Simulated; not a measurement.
# Effective band structure of Li₃Pb

Li₃Pb in the cubic space group Fm3̄m; a = 6.687 Å. The primitive cell is four times as large as that of a simpler lattice with one atom a cell, if the elements that take turns on its sites are counted as one. Each dot is a state; its area is the share of a small-cell state that it holds at that k. Computed with LDA (a plane-wave cutoff of 420 eV and 10 × 10 × 10 k-points). Zero is the Fermi level. Labels are those of the small cell's zone, taken as ideal.

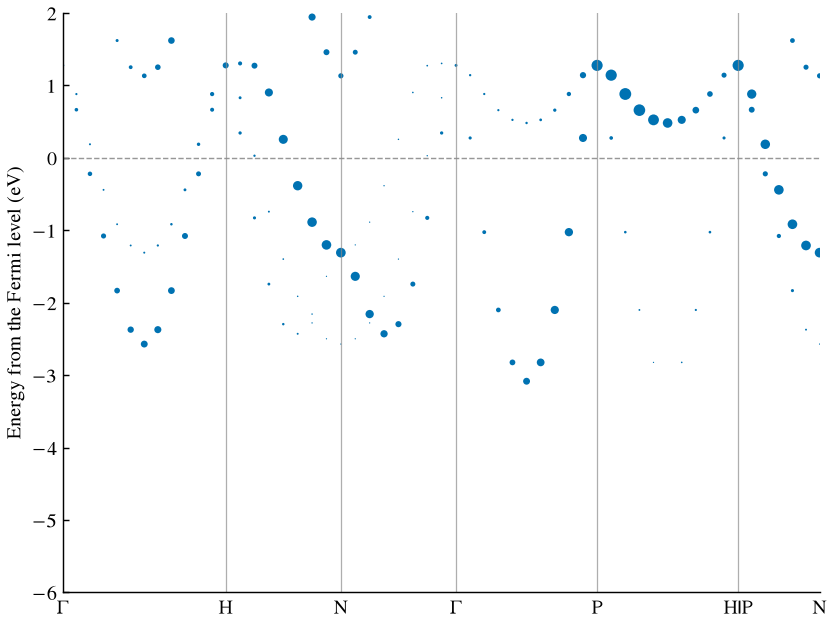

Between −5.0 eV and the Fermi level, 45 % of the weight lies in levels that hold at least 0.8 of a state (levels at one energy counted together), and 35 % in levels under half. Some bands run through, others break up into pieces. Deeper bands aren't counted, and may be mixed less or more.

Spin–orbit coupling is left out. It splits the 6p states of Pb by over 1 eV, so the real states there look different.

Cost of the run (SCF, states at listed k-points, bands and DOS, LDA, Li3Pb, 4 atoms, k-mesh 10×10×10, cutoff 420 eV, dense mesh 12×12×12): 3.7 s of wall time on 4 threads of Intel Xeon Platinum 8488C (Sapphire Rapids), shared host.
